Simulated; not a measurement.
# MoSe₂: n-type power factor against doping

MoSe₂, hexagonal, space group P6₃/mmc (No. 194), a = 3.288 Å and c = 12.900 Å, at 300 K. Bands from the unnamed code (LDA, 18 × 18 × 4 k-points) were interpolated to a fine mesh. The curves assume rigid bands and one relaxation time τ for all carriers. The cell is the measured one.

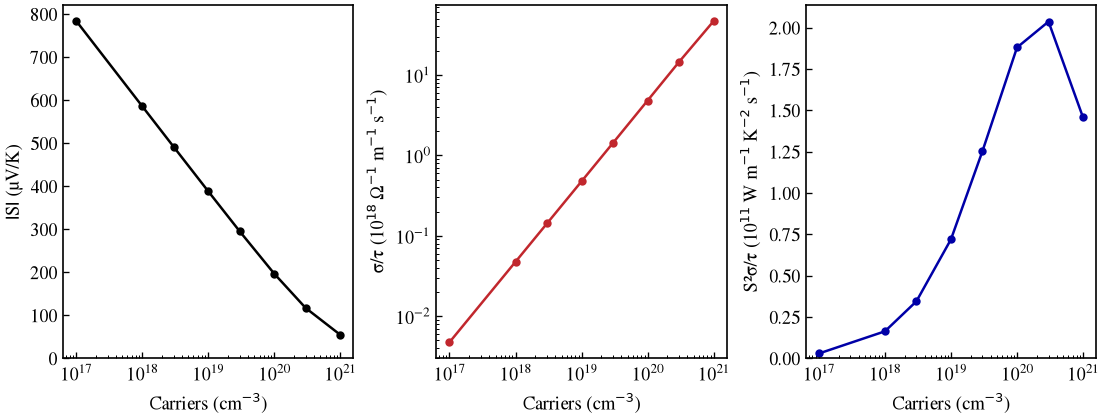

More electrons conduct better but lower |S|; S²σ weighs the two. Of the dopings shown, 3 × 10²⁰ cm⁻³ gives the largest S²σ/τ, 2.04 × 10¹¹ W m⁻¹ K⁻² s⁻¹, with |S| = 117 µV/K. To turn this into a power factor one needs τ, which these bands don't give: with τ = 10 fs it would be 20 µW cm⁻¹ K⁻². Whether the crystal can be doped that far is another question. The runs have no spin–orbit coupling.

Values given without a source come from calculations.

Wall times in the study that this comes from, which may hold more runs than are used here (unnamed code, LDA, MoSe2, 6 atoms, k-mesh 9×9×2, cutoff 420 eV), all on 4 threads of Arm Neoverse V2, shared host:

| run | dense mesh | runs | wall time |
| --- | --- | --- | --- |
| SCF | – | 1 | 2.2 s |
| SCF, dense-mesh levels and bands, from a saved state | 18×18×4 | 1 | 9.4 s |
| SCF and states at listed k-points, from a saved state | – | 3 | 2.4 to 12 s each |
